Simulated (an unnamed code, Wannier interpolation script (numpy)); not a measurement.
## Strain and the Hall conductivities of RbAu

Aim: follow the Hall conductivities of RbAu as the cell is strained.

Method: PBE, plane waves, spinors with spin–orbit coupling; Wannier interpolation on the unnamed code's states.

### 1. Starting point

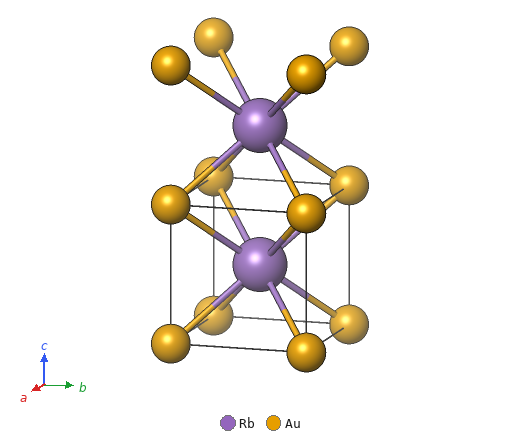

The starting structure, seen slightly off an axis (rubidium purple, gold orange). 1×1×2 cells are drawn. Some periodic images of atoms are drawn too.

Structure file:

```cif
data_structure
_symmetry_space_group_name_H-M 'Pm-3m'
_symmetry_Int_Tables_number 221
_cell_length_a 4.0980
_cell_length_b 4.0980
_cell_length_c 4.0980
_cell_angle_alpha 90.000
_cell_angle_beta 90.000
_cell_angle_gamma 90.000
_cell_volume 68.82
loop_
_atom_site_label
_atom_site_type_symbol
_atom_site_symmetry_multiplicity
_atom_site_Wyckoff_symbol
_atom_site_fract_x
_atom_site_fract_y
_atom_site_fract_z
_atom_site_occupancy
Rb1 Rb 1 b 0.50000 0.50000 0.50000 1
Au1 Au 1 a 0.00000 0.00000 0.00000 1
```

The cell is taken from the Crystallography Open Database. 

### 2. Self-consistent run, the unnamed code

Without spin–orbit coupling the spin Hall conductivity of a non-magnetic crystal vanishes, so the run uses two-component states. It also sets the energy scale for the windows of the Wannier step. A path through the zone is solved too, as a test for the model.

input.yaml

```yaml
crystal:
  lattice:
    - [4.098, 0.0, 0.0]
    - [0.0, 4.098, 0.0]
    - [0.0, 0.0, 4.098]
  atoms:
    - { symbol: Rb, position: [0.5, 0.5, 0.5] }
    - { symbol: Au, position: [0.0, 0.0, 0.0] }
kpoints:
  mp_grid: { grid: [5, 5, 5] }
  band_path:
    path:
      - [0.0, 0.0, 0.0]
      - [0.0, 0.5, 0.0]
      - [0.5, 0.5, 0.0]
      - [0.0, 0.0, 0.0]
      - [0.5, 0.5, 0.5]
      - [0.0, 0.5, 0.0]
    npoints: 15
scf:
  occupations: { method: fermi_dirac, width: 0.05 }
  n_extra_bands: 16
  max_iter: 120
hamiltonian:
  xc: pbe
magnetization:
  noncollinear: true
  spin_orbit: true
output:
  write_bands: true
  eigenvalues: true
checkpoint:
  write: ck
```

On the command line:

```bash
$ dft run input.yaml --threads 2 --pin off --max-ram 5120MiB --backend cpu --events-out ev --progress --plain --runs-dir out
```

Numbers of over 12 decimals in the logs are rounded to 6 here.

The log of the run:

```text
scf.n_extra_bands = 16 over 28 filled bands (N_el = 28.0): the run solves 44 bands
Engine: dft, aarch64-unknown-linux-gnu
Pseudopotentials: kind: paw_fr
Pseudopotential: Rb, paw_fr, valence charge 9, recommended cutoff 420 eV (normal), Rb.paw#standard-fr
Pseudopotential: Au, paw_fr, valence charge 19, recommended cutoff 420 eV (normal), Au.paw#standard-fr
Functional definition: PBE
[...]
k-point 0: bands = [... 24 lower, 5.0139, 5.0139, 5.3252, 5.3252, 12.0158, 12.0158, 12.0158, 12.0158, ... 12 higher]
  k-point 1: bands = [... 24 lower, 5.0817, 5.0817, 5.3137, 5.3137, 10.5034, 10.5034, 12.0029, 12.0029, ... 12 higher]
  k-point 2: bands = [... 24 lower, 5.3003, 5.3003, 5.5156, 5.5156, 8.1021, 8.1021, 11.9788, 11.9788, ... 12 higher]
  k-point 9: bands = [... 24 lower, 5.3667, 5.3667, 6.4627, 6.4627, 8.9474, 8.9474, 9.4831, 9.4831, ... 12 higher]
[key lines of the parts left out:]
SCF converged after 9 iterations
Magnetization: |M| = 0.0000 μB,  M = (+0.0000, +0.0000, +0.0000) μB
Free energy (F): -16455.080701 eV
Fermi energy:    7.289571 eV
```

Run time: 18 s. Hardware: 2 threads of Arm Neoverse V1, shared host; peak memory 0.5 GiB; 36 s of CPU time.

Numbers from this step:

```yaml
fermi_energy: 7.290 eV
gap_the_smaller_of_mesh_and_path: 0.199 eV
```

The run, held to time reversal, converged; its Fermi energy lies at 7.29 eV on this program's zero.

### 3. The Wannier set

The dense sums are done on a tight-binding model made from this coarse mesh. The frozen window covers the Fermi energy, where the model has to be best; the outer window reaches high to give the trial orbitals states to project on.

Trial orbitals: Rb 5s, Rb 5p, Au 6s, Au 6p and Au 5d (26 spinor functions). The windows are counted from 7.40 eV, midway between the highest filled and the lowest empty state of the run before: outer to 23.5 eV above it, frozen to 3.1 eV.

input.yaml, the sections that differ from step 2:

```yaml
kpoints:
  mp_grid: { grid: [5, 5, 5] }
checkpoint:
  read: ck
output:
  wannier:
    kmesh: [4, 4, 4]
    projections:
      - { species: Rb, l: s, shell: 5 }
      - { species: Rb, l: p, shell: 5 }
      - { species: Au, l: s, shell: 6 }
      - { species: Au, l: p, shell: 6 }
      - { species: Au, l: d, shell: 5 }
    seedname: w
    disentanglement: { window: [3.22, 30.92], frozen_window: [3.22, 10.5] }
# crystal, scf, hamiltonian, magnetization: as in step 2
```

The log of the run:

```text
Rb: the file doesn't list 5p, so it is added from the neutral free atom; the dataset's partial waves leave at most 1.9e-5 of an orbital's norm unspanned inside its sphere
Au: the file doesn't list 6p, so it is added from the neutral free atom; the dataset's partial waves leave at most 1.8e-2 of an orbital's norm unspanned inside its sphere
[...]
Crystal: 2 atoms, lattice volume = 68.820 Å³
[...]
k-point 0: bands = [... 24 lower, 5.0140, 5.0140, 5.3253, 5.3253, 12.0159, 12.0159, 12.0159, 12.0159, ... 12 higher]
  k-point 1: bands = [... 24 lower, 5.0819, 5.0819, 5.3139, 5.3139, 10.5034, 10.5034, 12.0029, 12.0029, ... 12 higher]
  k-point 2: bands = [... 24 lower, 5.3005, 5.3005, 5.5158, 5.5158, 8.1021, 8.1021, 11.9788, 11.9788, ... 12 higher]
  k-point 9: bands = [... 24 lower, 5.3669, 5.3669, 6.4627, 6.4627, 8.9474, 8.9474, 9.4831, 9.4831, ... 12 higher]
[key lines of the parts left out:]
SCF converged after 3 iterations
Magnetization: |M| = 0.0000 μB,  M = (+0.0000, +0.0000, +0.0000) μB
Free energy (F): -16455.080701 eV
Fermi energy:    7.289616 eV
```

Elapsed: 33 s, on 2 threads; peak memory 0.68 GiB.

The run warns that some states missed the solver's threshold; the test on the path below shows whether that reached the model.

The run wrote the overlaps, projections and energies for the next step.

### 4. Interpolation on dense meshes

The spin Berry curvature peaks sharply where spin–orbit coupling splits states near the Fermi energy, so the sum is repeated on finer meshes, and a temperature smooths the occupation step.

A script picks the subspace from the projections, lowers the spread by a short descent, and takes spin and orbital operators from the orthonormalised projections. Pairs of states closer than 0.02 eV are damped in the spin and orbital sums (the key broadening serves the optics alone). Meshes are rounded to multiples of the Wannier mesh, and the results are averaged over the point group, which imposes its zeros and equalities. The tops of the windows are set anew from the energies on the Wannier mesh. The key l_leaves_out drops the listed p shells from the orbital operator. 

berry.in

```
seed = w
model = projections
fermi_energy = 7.40291
temperature = 100
threads = 2
meshes = 24 24 24  52 52 52  76 76 76
reduce_mesh = true
outer_window = 3.22 30.01
frozen_window = 3.22 10.50
subspace_iterations = 15
spread_steps = 150
start = atomic
l_leaves_out = 2 4  # p shells of the metals
broadening = 0.1
bands_file = bands.tsv
path = 0 0 0  0 0.5 0  0.5 0.5 0  0 0 0  0.5 0.5 0.5  0 0.5 0
check_window = 1.6
```

On the command line:

```bash
$ python berry.py berry.in
```

The log of the run:

```text
Wannier interpolation of Berry-phase quantities

 bands 78, functions 26, k-points 64 (4 4 4), neighbours 6
 states in the outer window: 52 to 60; frozen: 12 to 18
 subspace: Omega_I = 46.2617 A^2 after 15 iterations; least singular value of the projections 1.97e-02; spread descent 28 steps; share on the trial orbitals 0.9604
 total spread 71.6279 A^2
   n      centre (A)                     spread (A^2)
   1    2.0490    2.0490    2.0490     4.0091
   2    2.0490    2.0490    2.0490     4.0091
   3    2.0490    2.0490    2.0490     4.5169
   4    2.0490    2.0490    2.0490     4.5169
   5    2.0490    2.0490    2.0490     4.5172
   6    2.0490    2.0490    2.0490     4.5172
[...]
sums are averaged over 96 operations of the point group (48 with time reversal)

 bands on the path within 1.6 eV of the Fermi level: miss against the run's own, r.m.s. 57.2 meV, largest 292 meV (298 levels)
 model ready after 3 s

 anomalous Hall conductivity at the Fermi level (S/cm)
   mesh            T = 0: yz          zx          xy    |  T: yz          zx          xy       seconds   points summed
   24   24   24          0.0         0.0         0.0  |         0.0         0.0         0.0       9.9     13824
   52   52   52          0.0         0.0         0.0  |         0.0         0.0         0.0       4.1      5376
   76   76   76          0.0         0.0         0.0  |         0.0         0.0         0.0      10.4     14080
 mesh 24 24 24: spin Hall z:xy x:yz y:zx     -13.2     -13.2     -13.2; orbital    -447.4    -447.4    -447.4; Nernst   0.000   0.000   0.000
 mesh 52 52 52: spin Hall z:xy x:yz y:zx     -13.2     -13.2     -13.2; orbital    -447.4    -447.4    -447.4; Nernst   0.000   0.000   0.000
 mesh 76 76 76: spin Hall z:xy x:yz y:zx     -13.2     -13.2     -13.2; orbital    -447.4    -447.4    -447.4; Nernst   0.000   0.000   0.000
 largest part removed by the averaging on the shifted mesh 24 24 24 (noise of model and mesh): ahc 0, shc 0, ohc 0

 at the Fermi level, T = 100 K: states below 12.000, density of states 0.000 /eV a cell
[...]
plasma energies xx yy zz (eV):    0.000    0.000    0.000
[...]
spin Hall conductivity ((hbar/e) S/cm); rows current, columns field
   x         0.0        0.0        0.0
             0.0        0.0      -13.2
             0.0       13.2        0.0
   y         0.0        0.0       13.2
             0.0        0.0        0.0
           -13.2        0.0        0.0
   z         0.0      -13.2        0.0
            13.2        0.0        0.0
             0.0        0.0        0.0
 orbital (atom-centred) Hall conductivity ((hbar/e) S/cm); rows current, columns field
   x         0.0        0.0        0.0
             0.0        0.0     -447.4
             0.0      447.4        0.0
   y         0.0        0.0      447.4
             0.0        0.0        0.0
          -447.4        0.0        0.0
   z         0.0     -447.4        0.0
           447.4        0.0        0.0
             0.0        0.0        0.0
[...]
done after 28 s
```

It took 28 s on 2 threads; peak memory 0.23 GiB.

The model misses the run's bands near the Fermi energy by more than 50 meV r.m.s. or 400 meV, so its sums are not taken as properties.

Numbers from this step:

| Quantity | Value |
| --- | --- |
| least singular value of the projections | 0.01974 |
| miss along the path near the Fermi energy, r.m.s. | 0.05722 eV |
| miss along the path near the Fermi energy, largest | 0.2922 eV |

### 5. SCF on spinors, the unnamed code

The cell is changed (volume strain -0.030, counted from the unstrained cell), and the chain is run anew.

The cell differs from the one that the last finished run ended in (a 4.098 → 4.057 Å, b 4.098 → 4.057 Å, c 4.098 → 4.057 Å).

input.yaml, the sections that differ from step 3:

```yaml
crystal:
  lattice:
    - [4.05660323, 0.0, 0.0]
    - [0.0, 4.05660323, 0.0]
    - [0.0, 0.0, 4.05660323]
  atoms:
    - { symbol: Rb, position: [0.5, 0.5, 0.5] }
    - { symbol: Au, position: [0.0, 0.0, 0.0] }
kpoints:
  mp_grid: { grid: [5, 5, 5] }
  band_path:
    path:
      - [0.0, 0.0, 0.0]
      - [0.0, 0.5, 0.0]
      - [0.5, 0.5, 0.0]
      - [0.0, 0.0, 0.0]
      - [0.5, 0.5, 0.5]
      - [0.0, 0.5, 0.0]
    npoints: 15
output:
  write_bands: true
  eigenvalues: true
checkpoint:
  write: ck
# scf, hamiltonian, magnetization: as in step 3
```

On the command line:

```bash
$ dft run input.yaml --threads 2 --pin off --max-ram 5120MiB --backend cpu --events-out ev --progress --plain --runs-dir out
```

The log of the run:

```text
[...]
Crystal: 2 atoms, lattice volume = 66.756 Å³
Basis set: ecut = 420 eV, 1309 PW (Γ)
Bands: 44, of which v1, the nominal top of the filled ones, is band 28 counted from 1 (27 counted from 0)
Symmetry: 48 space group operations + 48 with time reversal
[...]
k-points: 10 of 125
Projection manifold: j_resolved (fully-relativistic pseudo-atomic orbitals)
[...]
k-point 0: bands = [... 24 lower, 5.2895, 5.2895, 5.6184, 5.6184, 12.3787, 12.3787, 12.3787, 12.3787, ... 12 higher]
  k-point 1: bands = [... 24 lower, 5.3607, 5.3607, 5.6075, 5.6075, 10.8932, 10.8932, 12.3550, 12.3550, ... 12 higher]
  k-point 2: bands = [... 24 lower, 5.5952, 5.5952, 5.8255, 5.8255, 8.4379, 8.4379, 12.3115, 12.3115, ... 12 higher]
  k-point 9: bands = [... 24 lower, 5.6647, 5.6647, 6.7959, 6.7959, 9.2481, 9.2481, 9.7939, 9.7939, ... 12 higher]
[key lines of the parts left out:]
SCF converged after 9 iterations
Magnetization: |M| = 0.0000 μB,  M = (+0.0000, +0.0000, +0.0000) μB
Free energy (F): -16455.066205 eV
Fermi energy:    7.624087 eV
```

Run time: 17 s. Hardware: 2 threads; peak memory 0.49 GiB.

Numbers from this step:

```yaml
fermi_energy: 7.624 eV
gap_the_smaller_of_mesh_and_path: 0.114 eV
```

The run, held to time reversal, converged; its Fermi energy lies at 7.62 eV on this program's zero.

### 6. Overlaps and projections

The Wannier step is made anew for this run.

Trial orbitals: Rb 5s, Rb 5p, Au 6s, Au 6p and Au 5d (26 spinor functions). The windows are counted from 7.75 eV, midway between the highest filled and the lowest empty state of the run before: outer to 24.0 eV above it, frozen to 3.1 eV.

input.yaml, the sections that differ from step 5:

```yaml
kpoints:
  mp_grid: { grid: [5, 5, 5] }
checkpoint:
  read: ck
output:
  wannier:
    kmesh: [4, 4, 4]
    projections:
      - { species: Rb, l: s, shell: 5 }
      - { species: Rb, l: p, shell: 5 }
      - { species: Au, l: s, shell: 6 }
      - { species: Au, l: p, shell: 6 }
      - { species: Au, l: d, shell: 5 }
    seedname: w
    disentanglement:
      window: [3.47, 31.75]
      frozen_window: [3.47, 10.81]
      conv_tol: 1.0e-07
      mix: 1.0
    minimise: true
    conv_tol: 1.0e-05
    max_iter: 1500
    write_tb: true
# crystal, scf, hamiltonian, magnetization: as in step 5
```

The log of the run:

```text
[...]
Crystal: 2 atoms, lattice volume = 66.756 Å³
Basis set: ecut = 420 eV, 1309 PW (Γ)
Bands: 44, of which v1, the nominal top of the filled ones, is band 28 counted from 1 (27 counted from 0)
Symmetry: 48 space group operations + 48 with time reversal
[...]
k-points: 10 of 125
Projection manifold: j_resolved (fully-relativistic pseudo-atomic orbitals)
[...]
WARN: <dir> 3662 periodic images of 3072 elements of H(R) lie 4.88e-4 to 1.95e-3 Å beyond their element's nearest image, near the 9.77e-4 Å window within which an element is shared among its images; whether they share it moves the interpolated H(k) by 2.7e-1 eV (Frobenius norm, root mean square over the Brillouin zone); at the model's own mesh points H(k) does not change
[key lines of the parts left out:]
SCF converged after 3 iterations
Magnetization: |M| = 0.0000 μB,  M = (+0.0000, +0.0000, +0.0000) μB
Free energy (F): -16455.066205 eV
Fermi energy:    7.624133 eV
```

The job ended after 35 s (2 threads; peak memory 0.67 GiB).

This step gave:

| Property | Result |
| --- | --- |
| gauge-invariant spread | 45.25 Å² |
| total spread | 58.38 Å² |
| line searches of the spread | 67 |
| subspace iterations | 56 |
| mean miss of frozen states between mesh points | 0.01663 eV |

The run warns that some states missed the solver's threshold; the test on the path below shows whether that reached the model.

### 7. Sums over the zone

The script again builds its own model from the overlaps and sums it.

berry.in

```
seed = w
model = projections
fermi_energy = 7.75000
temperature = 100
threads = 2
meshes = 24 24 24  52 52 52  76 76 76
reduce_mesh = true
outer_window = 3.47 30.82
frozen_window = 3.47 10.81
subspace_iterations = 15
spread_steps = 150
start = atomic
l_leaves_out = 2 4  # p shells of the metals
broadening = 0.2
bands_file = bands.tsv
path = 0 0 0  0 0.5 0  0.5 0.5 0  0 0 0  0.5 0.5 0.5  0 0.5 0
check_window = 1.56
```

On the command line:

```bash
$ python berry.py berry.in
```

The log of the run:

```text
Wannier interpolation of Berry-phase quantities

 bands 78, functions 26, k-points 64 (4 4 4), neighbours 6
 states in the outer window: 52 to 60; frozen: 12 to 18
 subspace: Omega_I = 45.5647 A^2 after 15 iterations; least singular value of the projections 1.83e-02; spread descent 28 steps; share on the trial orbitals 0.9598
 total spread 70.5369 A^2
   n      centre (A)                     spread (A^2)
   1    2.0283    2.0283    2.0283     3.9316
   2    2.0283    2.0283    2.0283     3.9316
   3    2.0283    2.0283    2.0283     4.4010
   4    2.0283    2.0283    2.0283     4.4010
   5    2.0283    2.0283    2.0283     4.4013
   6    2.0283    2.0283    2.0283     4.4013
[...]
sums are averaged over 96 operations of the point group (48 with time reversal)

 bands on the path within 1.56 eV of the Fermi level: miss against the run's own, r.m.s. 63.3 meV, largest 310 meV (268 levels)
 model ready after 3 s

 anomalous Hall conductivity at the Fermi level (S/cm)
   mesh            T = 0: yz          zx          xy    |  T: yz          zx          xy       seconds   points summed
   24   24   24          0.0         0.0         0.0  |         0.0         0.0         0.0       9.5     13824
   52   52   52          0.0         0.0         0.0  |         0.0         0.0         0.0       3.8      5376
   76   76   76          0.0         0.0         0.0  |         0.0         0.0         0.0       9.7     14080
 mesh 24 24 24: spin Hall z:xy x:yz y:zx     -13.9     -13.9     -13.9; orbital    -465.2    -465.2    -465.2; Nernst   0.000   0.000   0.000
 mesh 52 52 52: spin Hall z:xy x:yz y:zx     -13.9     -13.9     -13.9; orbital    -465.2    -465.2    -465.2; Nernst   0.000   0.000   0.000
 mesh 76 76 76: spin Hall z:xy x:yz y:zx     -13.9     -13.9     -13.9; orbital    -465.2    -465.2    -465.2; Nernst   0.000   0.000   0.000
 largest part removed by the averaging on the shifted mesh 24 24 24 (noise of model and mesh): ahc 0, shc 0, ohc 0

 at the Fermi level, T = 100 K: states below 12.000, density of states 0.000 /eV a cell
[...]
plasma energies xx yy zz (eV):    0.004    0.004    0.004
[...]
spin Hall conductivity ((hbar/e) S/cm); rows current, columns field
   x         0.0        0.0        0.0
             0.0        0.0      -13.9
             0.0       13.9        0.0
   y         0.0        0.0       13.9
             0.0        0.0        0.0
           -13.9        0.0        0.0
   z         0.0      -13.9        0.0
            13.9        0.0        0.0
             0.0        0.0        0.0
 orbital (atom-centred) Hall conductivity ((hbar/e) S/cm); rows current, columns field
   x         0.0        0.0        0.0
             0.0        0.0     -465.2
             0.0      465.2        0.0
   y         0.0        0.0      465.2
             0.0        0.0        0.0
          -465.2        0.0        0.0
   z         0.0     -465.2        0.0
           465.2        0.0        0.0
             0.0        0.0        0.0
[...]
done after 27 s
```

Wall time 27 s (2 threads); peak memory 0.23 GiB.

The model misses the run's bands near the Fermi energy by more than 50 meV r.m.s. or 400 meV, so its sums are not taken as properties.

This step gave:

```
least singular value of the projections            : 0.01831
miss along the path near the Fermi energy, r.m.s.  : 0.06332 eV
miss along the path near the Fermi energy, largest : 0.3099 eV
```

### 8. The state with spin–orbit coupling, the unnamed code

The cell is changed (volume strain +0.060, counted from the unstrained cell), and the chain is run anew.

The cell differs from the one that the last finished run ended in (a 4.057 → 4.178 Å, b 4.057 → 4.178 Å, c 4.057 → 4.178 Å).

input.yaml, the sections that differ from step 6:

```yaml
crystal:
  lattice:
    - [4.17837335, 0.0, 0.0]
    - [0.0, 4.17837335, 0.0]
    - [0.0, 0.0, 4.17837335]
  atoms:
    - { symbol: Rb, position: [0.5, 0.5, 0.5] }
    - { symbol: Au, position: [0.0, 0.0, 0.0] }
kpoints:
  mp_grid: { grid: [5, 5, 5] }
  band_path:
    path:
      - [0.0, 0.0, 0.0]
      - [0.0, 0.5, 0.0]
      - [0.5, 0.5, 0.0]
      - [0.0, 0.0, 0.0]
      - [0.5, 0.5, 0.5]
      - [0.0, 0.5, 0.0]
    npoints: 15
output:
  write_bands: true
  eigenvalues: true
checkpoint:
  write: ck
# scf, hamiltonian, magnetization: as in step 6
```

On the command line:

```bash
$ dft run input.yaml --threads 2 --pin off --max-ram 5120MiB --backend cpu --events-out ev --progress --plain --runs-dir out
```

The log of the run:

```text
[...]
Crystal: 2 atoms, lattice volume = 72.949 Å³
Basis set: ecut = 420 eV, 1365 PW (Γ)
Bands: 44, of which v1, the nominal top of the filled ones, is band 28 counted from 1 (27 counted from 0)
Symmetry: 48 space group operations + 48 with time reversal
[...]
k-points: 10 of 125
Projection manifold: j_resolved (fully-relativistic pseudo-atomic orbitals)
[...]
k-point 0: bands = [... 24 lower, 4.5119, 4.5119, 4.7912, 4.7912, 11.3501, 11.3501, 11.3501, 11.3501, ... 12 higher]
  k-point 1: bands = [... 24 lower, 4.5738, 4.5738, 4.7791, 4.7791, 9.7927, 9.7927, 11.3554, 11.3554, ... 12 higher]
  k-point 2: bands = [... 24 lower, 4.7644, 4.7644, 4.9541, 4.9541, 7.4943, 7.4943, 11.3423, 11.3423, ... 12 higher]
  k-point 9: bands = [... 24 lower, 4.8250, 4.8250, 5.8535, 5.8535, 8.3986, 8.3986, 8.9157, 8.9157, ... 12 higher]
[key lines of the parts left out:]
SCF converged after 9 iterations
Magnetization: |M| = 0.0000 μB,  M = (+0.0000, +0.0000, +0.0000) μB
Free energy (F): -16455.091654 eV
Fermi energy:    6.681112 eV
```

Run time: 19 s. Hardware: 2 threads; peak memory 0.51 GiB; 37 s of CPU time.

This step gave:

```yaml
fermi_energy: 6.681 eV
gap_the_smaller_of_mesh_and_path: 0.351 eV
```

The run, held to time reversal, converged; its Fermi energy lies at 6.68 eV on this program's zero.

[end of part 1 of 2]

[Logs and program files are shortened in this print: banners, set-up blocks, solver, clock and traceback lines can be left out without a mark of their own.]

[Logs are printed without paths, hosts, clocks, repeated set-up lines and the standing remarks that a program may print on its own settings, such as how far it seeks lower states.]

[Hosts, paths, dates, database ids (printed as entryN), source tags and the programs' standing remarks are cut or masked in the printed files.]

[Where a cell is said to come from a database of computed structures, the database is the Materials Project.]

[Lattice constants of own cells that a recipe calls measured were typed without a cited source.]
